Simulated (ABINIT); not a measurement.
# Phonons of Mo

Mo (space group Im3̄m, No. 229); a = 3.113 Å. The phonons were computed with LDA in ABINIT from force constants that density-functional perturbation theory gave on 4 × 4 × 4 wavevectors (a plane-wave cutoff of 980 eV and 12 × 12 × 12 k-points), at the computed lattice constants. The density of states beside it is slightly smoothed.

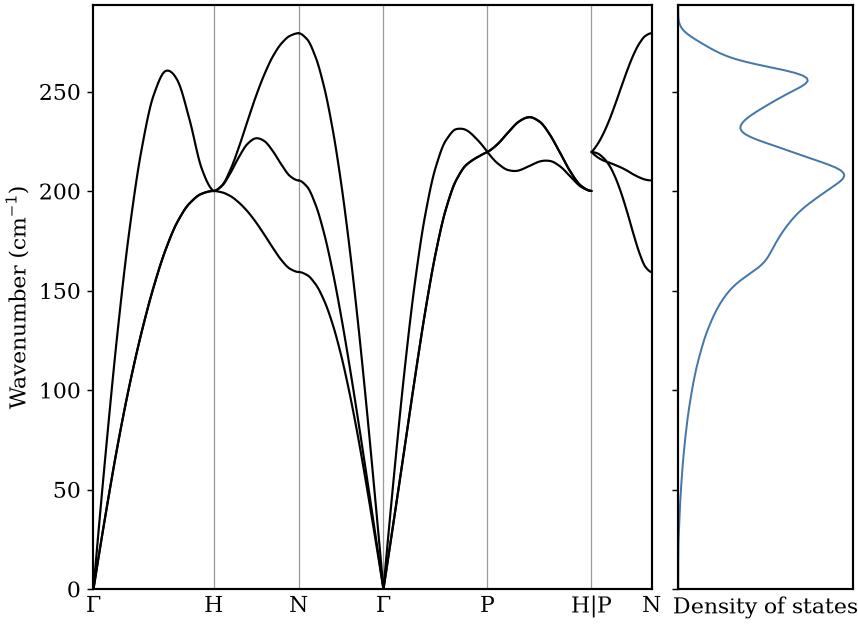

## Exercises

1. What do the slopes of the acoustic branches at Γ tell?
2. What is the highest frequency on the path, in cm⁻¹ and in meV?
3. How many atoms does the primitive cell hold, judging by the number of branches?
4. Which of the acoustic branches coincide along a line from Γ?

## Answers

1. The slopes of the acoustic branches next to Γ give speeds of sound towards H of 3.5 km/s for the two transverse waves and 6.3 km/s for the longitudinal one.
2. 279 cm⁻¹, which is 34.6 meV.
3. One: there are 3 branches, three for each atom.
4. Along Γ–H, for example, the two lowest branches coincide: they are the transverse acoustic pair, which reaches 200 cm⁻¹ at H.

Wall times in the study that this comes from, which may hold more runs than are used here (ABINIT, LDA, Mo, 1 atom, k-mesh 12×12×12, cutoff 36 Ha), on shared hosts:

| run | q-mesh | hardware | wall time |
| --- | --- | --- | --- |
| single point | – | 4 MPI ranks of Arm Neoverse V1 | 10 s |
| phonons by linear response | 4×4×4 | 4 MPI ranks of Arm Neoverse V1 | 30 min |
| phonon dispersion | 4×4×4 | 1 thread of Arm Neoverse V1 | 0.53 s |

Each time is that of one step. Some steps read the files of earlier runs, which need not all be listed here.
